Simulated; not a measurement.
# V_Mg (+1) in a 96-atom cell of MgF2 (P4_2/mnm), part 2 of 2

Wanted: the geometry of V_Mg at charge +1 in MgF2 (P4_2/mnm), and the states that it brings. We take a cell of 96 host atoms with 1 Mg taken out.

Plane-wave PAW DFT, PBEsol; relaxation and single points of a defect supercell at fixed charge in a uniform background.

So far: Starting point; Relaxation, PBEsol.

### 2. Relaxation, PBEsol (continued)

Level of this step: plane-wave PAW DFT, PBEsol; relaxation of all atoms of a defect supercell at fixed charge in a uniform background; PAW set soft_1.

Step by step:

```
step  energy less that of the first step (eV)  largest force component (eV/Å)
   1                                   0.0000                          0.8799
   2                                  -0.5640                          0.6738
   3                                  -1.1262                          0.0747
   4                                  -1.1324                          0.0419
   5                                  -1.1332                          0.0202
   6                                  -1.1333                          0.0273
   7                                  -1.1340                          0.0219
   8                                  -1.1341                          0.0198
```

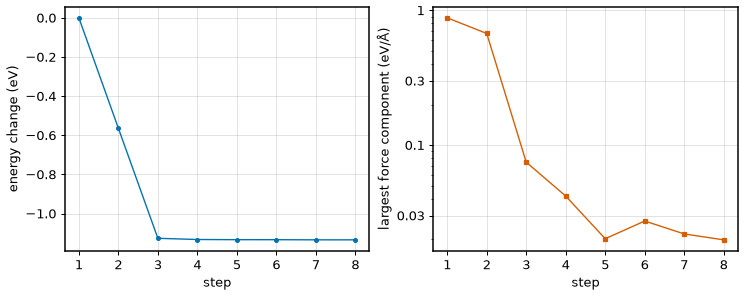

Energy and largest force along the relaxation.

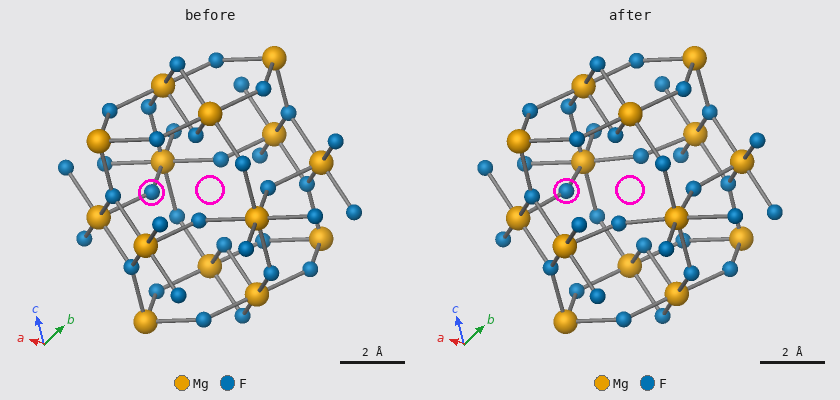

Before and after: the atoms that start within 5 Å of the centre. F20, which moves most, is ringed if it is among them. A ring with no atom in it marks the empty centre.

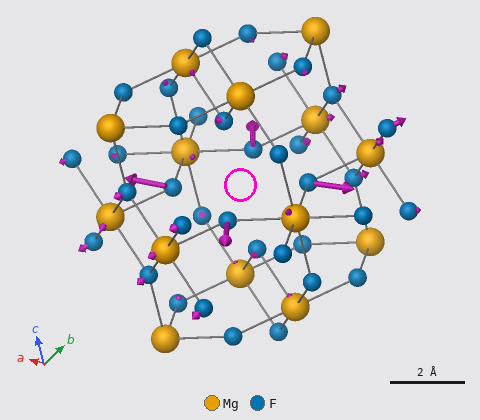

Displacements in the relaxation from the typed sites near the centre, exaggerated, the mean shift taken out; the longest in the cell stands for 0.21 Å. A ring marks the centre wherever it is empty.

The atoms that moved most (Å, from the sites as typed, ahead of the random displacement, the mean shift of all atoms taken out):

```
atom      dx      dy      dz  length
 F20  -0.053   0.095  -0.177   0.208
 F79  -0.078   0.079   0.172   0.204
 F83   0.058  -0.092   0.159   0.192
 F24   0.086  -0.047  -0.158   0.186
 F53   0.048  -0.034   0.014   0.060
 F69  -0.039   0.026  -0.007   0.048
 F33  -0.038   0.027   0.013   0.048
 F42   0.036  -0.027  -0.002   0.046
```

The largest force component ends at 0.0198 eV/Å, within the tolerance of 0.02 eV/Å. The energy fell by 1.13 eV, counted from the randomly displaced start.

Neighbours of the ideal centre at the end:

```
atom  distance (Å)
 F92         2.009
 F77         2.012
 F24         2.187
 F83         2.188
 F79         2.203
 F20         2.210
Mg76         3.032
Mg16         3.051
```

### 3. Single point on the relaxed structure

The relaxed structure is kept and the sampling changed to a 2×2×2 shifted mesh. This run also reports how far each state near the gap is spread, and the spin density at the nuclei.

The sampling is now a 2×2×2 shifted mesh.

The input, qp1_M1.point/input.yaml:

```yaml
crystal:
  checkpoint: "../qp1_M1.relax_smeared.run"
  host: checkpoint
total_charge: 1
basis:
  ecutwfc: 420
  xc_grid: 2
hamiltonian:
  xc: pbesol
  pseudopotentials: { kind: paw, paw: { folder: soft_1 }, xc_functional: pbe }
kpoints:
  mp_grid: { grid: [2, 2, 2], shift: [0.5, 0.5, 0.5] }
magnetization:
  spin_polarized: true
  initial_magnetization: 1
  spin_locking: { lock_magnetization: hard }
scf:
  occupations: { method: fermi_dirac, width: 0.01 }
  max_iter: 80
output:
  forces: true
  eigenvalues: true
  charged_corrections:
    epsilon: [2.03, 2.03, 2.06]
    static_epsilon: [5.73, 5.73, 4.84]
    defect_position: [0.5, 0.5, 0.5]
  eigenstates: { localisation: true }
  populations: true
  efg: {}
checkpoint:
  read: "../qp1_M1.relax_smeared.run"
  write: "../qp1_M1.point.run"
  compress: false
  write_wavefunctions: false
  write_every: 100000
```

The run is started by

```bash
> dft run input.yaml --threads 8 --pin off --max-ram 15073MiB --backend cpu --events-out ev --progress --plain --runs-dir out
```

Numbers of over 12 decimals in the logs are rounded to 6 here.

Output:

```text
[...]
crystal.checkpoint: the structure is that of <dir>, a `relax` run, at its step 8: its result, under pbesol at a charge of 1 e; 95 atoms read, 0 with a starting moment; crystal.structure_sha256 for this input is
[...]
Crystal: 95 atoms, lattice volume = 1055.056 Å³
Basis set: ecut = 420 eV, 20593 PW (Γ), exchange–correlation on 150×150×180 points (8 copies of the dense FFT grid, shifted against one another)
Bands: 474, of which v1, the nominal top of the filled ones, is band 379 counted from 1 (378 counted from 0)
Symmetry: 1 space group operations
[...]
k-points: 4 of 8 (time reversal used)
[...]
Stability of the state it starts from, as read at its close in the collinear treatment: not read negative (Ritz values of 1 − χ₀K, real part plus size of imaginary part, from 0.36 to 0.49, by its mixing steps under no symmetry); [...]
Starting moments: Σ|m| = 1 μB on 95 of 95 sites; this step starts from the density that it was given
[...]
iter 1 solved again at ethr=4.53e-5 eV; its pass at ethr=3.10e-3 eV (dr2=3.43e-1 eV) is discarded
[...]
SCF iter  36: F=-110650.919271 eV  HF=-110650.919271 eV  |F-HF|=1.41e-9  |Δ(HF+E_count)|=  9.17e-10  Δρ=3.38e-7 (↑2.29e-7 ↓3.38e-7)  dr2=1.73e-9  dr2_m=3.98e-10  M=1.000 μB ∫|m|=2.378 μB  ethr=1.09e-12  ⟨swp⟩=2.0  Hψ=6842  notcnv=0
SCF 1 converged in 36 iterations: F = -110650.919271 eV  dr2 = 1.73e-9
[...]
SCF converged after 36 iterations
[...]
Magnetization: 1.0000 μB (379.0000 up, 378.0000 down)
Absolute magnetization: 2.3829 μB (∫|ρ↑−ρ↓|, with the PAW one-centre terms)
[...]
Per-site moments (μB) at R_I (Å): [(3.6546105202222976e-5, 0.821169), (-0.000525137, 0.815455), (0.000115761, 0.822718), [... 92 left out ...]
Free energy (F): -110650.919271 eV
[...]
Internal energy: -110650.907968 eV  (E = F + TS)
E sigma→0 (E₀):  -110650.913620 eV
Entropy (-TS):   -0.011303 eV (-0.119 meV/atom)
Fermi energy:    1.805603 (↑ 1.772454, ↓ 1.841025) eV
[...]
--- Forces (eV/Å), atoms counted from 1 ---
  atom   1  Mg     0.00087898     0.01565340     0.00373243
  atom   2  Mg     0.00482567    -0.02980775    -0.00667865
  [... 13 atoms left out ...]
  atom  16  Mg     0.01310236     0.01097825    -0.03753003
  [... 3 atoms left out ...]
  atom  20  F     -0.01206500    -0.02166972     0.01285546
  [... 3 atoms left out ...]
  atom  24  F     -0.02623566    -0.00585710     0.02337964
  [... 9 atoms left out ...]
  atom  34  F      0.00372876     0.01350198    -0.00572098
  [... 23 atoms left out ...]
  atom  58  F      0.01143931    -0.00481511     0.00177751
  [... 17 atoms left out ...]
  atom  76  Mg     0.00445425    -0.03581826     0.04757798
  atom  77  F     -0.00846939     0.02126719     0.00474636
  [... 1 atom left out ...]
  atom  79  F     -0.00052729     0.00594775    -0.01132809
  [... 3 atoms left out ...]
  atom  83  F      0.01298055     0.03986106    -0.03069725
  [... 8 atoms left out ...]
  atom  92  F      0.00234974    -0.00096263    -0.01431149
  [... 3 atoms left out ...]
  max |Σ_I F_I| component: 9.47e-6 eV/Å
--- PAW observables at the nuclei: V_zz in 10²¹ V/m², potentials from the cell's mean, atoms counted from 1 ---
  [... 30 lines on atoms farther from the defect left out ...]
  atom  16  Mg V_zz =    -0.298017   η = 0.6902   by run symmetry: allowed
            electrostatic potential = -1100.230548 V   contact ρ = 7790.565779 e/Å³   contact ρ_s (e/Å³): all electrons -0.042829, valence -0.041906
  [... 6 lines on atoms farther from the defect left out ...]
  atom  20  F  V_zz =    +4.393644   η = 0.4360   by run symmetry: allowed
[...]
atom  24  F  V_zz =    +2.412648   η = 0.7571   by run symmetry: allowed
[...]
atom  34  F  V_zz =    -3.922982   η = 0.4962   by run symmetry: allowed
[...]
atom  58  F  V_zz =    -3.740856   η = 0.4743   by run symmetry: allowed
[...]
atom  76  Mg V_zz =    +0.258818   η = 0.9181   by run symmetry: allowed
[...]
atom  77  F  V_zz =   +10.608051   η = 0.2861   by run symmetry: allowed
[...]
atom  79  F  V_zz =    +9.083596   η = 0.7882   by run symmetry: allowed
[...]
atom  83  F  V_zz =    +4.478401   η = 0.6019   by run symmetry: allowed
[...]
atom  92  F  V_zz =   +11.069409   η = 0.2865   by run symmetry: allowed
[...]
F Makov-Payne    = n/a  (the rows are of the electrons' constant alone; dft place-levels tells what screens the charge)
[...]
--- Band table (eV; the first three rows and the last of 8) ---
[...]
[... further k-points left out ...]
--- Löwdin populations: 95 sites ---
  site symbol       q [e]    m [muB]
     0     Mg      8.3419     0.0000
     1     Mg      8.3398    -0.0012
  [... 13 atoms left out ...]
    15     Mg      8.3361    -0.0019
  [... 3 atoms left out ...]
    19      F      7.5867     0.2371
  [... 3 atoms left out ...]
    23      F      7.5800     0.2616
  [... 9 atoms left out ...]
    33      F      7.7570     0.0089
  [... 23 atoms left out ...]
    57      F      7.7536    -0.0199
  [... 17 atoms left out ...]
    75     Mg      8.3359     0.0001
    76      F      7.5554     0.2679
  [... 1 atom left out ...]
    78      F      7.5852    -0.2322
  [... 3 atoms left out ...]
    82      F      7.5894     0.2434
  [... 8 atoms left out ...]
    91      F      7.5511     0.2708
  [... 3 atoms left out ...]
  spilling = 0.004080 (of n_electrons = 757.000000)
```

Wall time 8.1 min (8 threads of Arm Neoverse V1, shared host); peak memory 9.2 GiB.

Under PBEsol at a 2×2×2 shifted mesh the largest force component on this structure is 0.07 eV/Å.

From eigenstates.tsv, first k-point; energies on the run's zero. The participation number counts the atoms that a state is spread over, of 95; bands count from 0.

```
spin  band  energy (eV)  occupation  participation  largest share on  share
down   372        1.658        1.00           23.3               F83   0.10
down   373        1.711        1.00           17.6               F92   0.12
down   374        1.733        1.00           10.2               F24   0.21
down   375        1.752        1.00           11.2               F24   0.23
down   376        1.805        0.97            8.8               F20   0.22
down   377        1.821        0.88            8.3               F83   0.25
down   378        1.900        0.00            9.4               F92   0.19
down   379        1.955        0.00           19.2               F77   0.11
down   380        9.191        0.00           92.9                F5   0.01
down   381       10.611        0.00           88.3                F5   0.02
down   382       10.984        0.00           72.2               F30   0.02
  up   373        1.571        1.00           39.1               F83   0.06
  up   374        1.592        1.00           38.4               F53   0.05
  up   375        1.599        1.00           33.7                F6   0.06
  up   376        1.639        1.00           48.5               F79   0.05
  up   377        1.718        1.00            3.9               F79   0.49
  up   378        1.745        0.94            5.6               F79   0.41
  up   379        1.875        0.00           35.0               F79   0.12
  up   380        9.188        0.00           92.9               F89   0.01
  up   381       10.608        0.00           88.7               F21   0.02
  up   382       10.978        0.00           72.6               F30   0.02
  up   383       11.041        0.00           62.9                F6   0.03
```

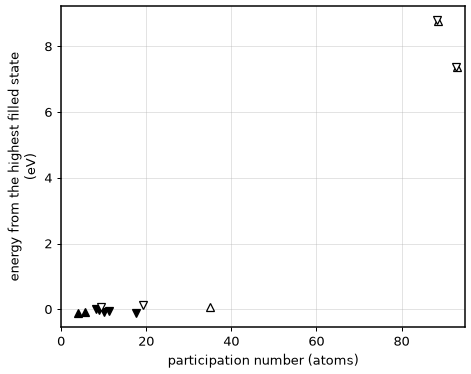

States next to the filling edge at the first k-point: energy against spread. Filled marks are occupied, open marks empty; triangles up and down are the spins.

Valence electrons by atom (Löwdin), nearest atoms first, with the excess over far atoms of the same element, which can also hold differences between inequivalent host sites (the log counts sites from 0):

```
atom  distance from the centre (Å)  electrons  excess
 F92                          2.01      7.551  -0.212
 F77                          2.01      7.555  -0.208
 F24                          2.19      7.580  -0.183
 F83                          2.19      7.589  -0.174
 F79                          2.20      7.585  -0.178
 F20                          2.21      7.587  -0.177
Mg76                          3.03      8.336  -0.006
Mg16                          3.05      8.336  -0.006
```

The largest moments in the atoms' spheres: F92 0.25, F77 0.24, F24 0.24, F83 0.22, F20 0.21, F79 -0.21 μB.

From the caveats of place-levels on the PBEsol run of this state at a 2×2×2 shifted mesh, each cut to its opening words:

- charge +1 (1 μB): it parts from the run at its places by a charge that spreads by about 3 Å along one vector (1.6 Å or more is wide), by its potential at epsilon [2.03, 2.03, [...]
- charge +1 (1 μB): a band-filling correction moves a carrier to the host's band edge, which changes its energy by -0.356 eV
- charge +1 (1 μB): its moments are held at its close (magnetization.spin_locking), by a field of 0.034 eV a Bohr magneton, and its energy and levels are of the state that this [...]

### 4. Results

- charge: +1
- total moment: 1.00 μB, locked in the input
- energy gained in the first finished relaxation of this state as set up: 1.13 eV, from the randomly displaced start
- largest displacement from the ideal sites: 0.21 Å
- atoms nearest to the centre: F 2.01, F 2.01, F 2.19, F 2.19, F 2.20, F 2.21 Å
- states at the filling edge: filled in part
- largest moment in an atom's sphere: 0.25 μB on F92; 2 others come within a tenth of that

In words: At charge +1 the cell relaxes by 1.13 eV from its start (a figure that depends in part on that start) in its first finished relaxation; after the last one (PBEsol) atoms stand up to 0.21 Å from the ideal sites. place-levels (PBEsol) holds charge +1 at 1 μB, and puts (+1/0) at 0.00 eV (with band filling) above the valence top, with a gap of 6.89 eV. The energy fell by 1.134 eV from the randomly displaced start; against the sites as typed, F20 ends farthest off, by 0.21 Å, once the mean shift is taken out. Against a neutral run at the same places, place-levels reads the difference in charge as wide (3.00 Å where it is widest against the cell, wide from 1.55 Å); the carrier so read can be that of either run. Under PBEsol at a 2×2×2 shifted mesh, some levels at the filling edge are filled in part, under a smearing of 0.01 eV. Under PBEsol at a 2×2×2 shifted mesh, the place-levels run that reads this state adds a band-filling term of -0.36 eV, which it does where it finds carriers beyond a band edge of the host. Fixed occupations did not converge here, and a width of 0.01 eV did. Limits: PBEsol makes the gap too small and tends to spread out bound carriers.

[Logs are printed without paths, hosts, clocks, repeated set-up lines and the standing remarks that a program may print on its own settings, such as how far it seeks lower states.]

[Hosts, paths, dates, database ids (printed as entryN), source tags and the programs' standing remarks are cut or masked in the printed files.]

[A defect's name tells the site on which it was built; relaxed atoms can leave that site.]

[For some hosts the program warned that the k-mesh of the response run may be too coarse for force constants and the static dielectric constant; such warnings are not shown here.]
